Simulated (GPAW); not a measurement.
# Momentum dependence of losses in MgO

Periclase (MgO), space group Fm3̄m (No. 225), a = 4.217 Å. GPAW computed the loss function with PBE in the random-phase approximation, with local fields, on 19 × 19 × 19 k-points and with Lorentzian lines of 0.40 eV full width. Each curve belongs to one momentum that the fast electron hands over, and is widened by a Gaussian of 0.8 eV, much as a spectrometer would do.

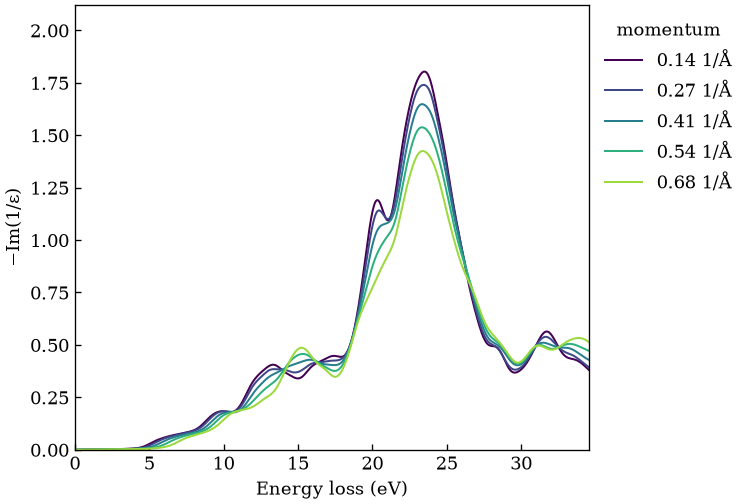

| momentum (1/Å) | highest point (eV) | its height |
| --- | --- | --- |
| 0.14 | 23.5 | 1.80 |
| 0.27 | 23.5 | 1.74 |
| 0.41 | 23.4 | 1.65 |
| 0.54 | 23.4 | 1.54 |
| 0.68 | 23.4 | 1.42 |

The highest point hardly moves, staying within 0.1 eV, while its height goes from 1.80 to 1.42. The momentum points along a body diagonal of the cube.

The run also holds curves at 0.81 and 0.95 1/Å, not shown here. PBE's too small a gap and the missing excitons shift and reshape the losses near the onset.

Measured cost of this study's runs, whether or not they are used above (GPAW, PBE, MgO, 2 atoms, cutoff 500 eV), all on 1 thread of Arm Neoverse N1, shared host:

| run | k-mesh | local-field cutoff | wall time |
| --- | --- | --- | --- |
| SCF | 11×11×11 | – | 11 s |
| states at fixed density | 19×19×19 | – | 89 s |
| loss spectrum | 19×19×19 | 60 eV | 3.3 min |

Each time is that of one step. Some steps read the files of earlier runs, which need not all be listed here.
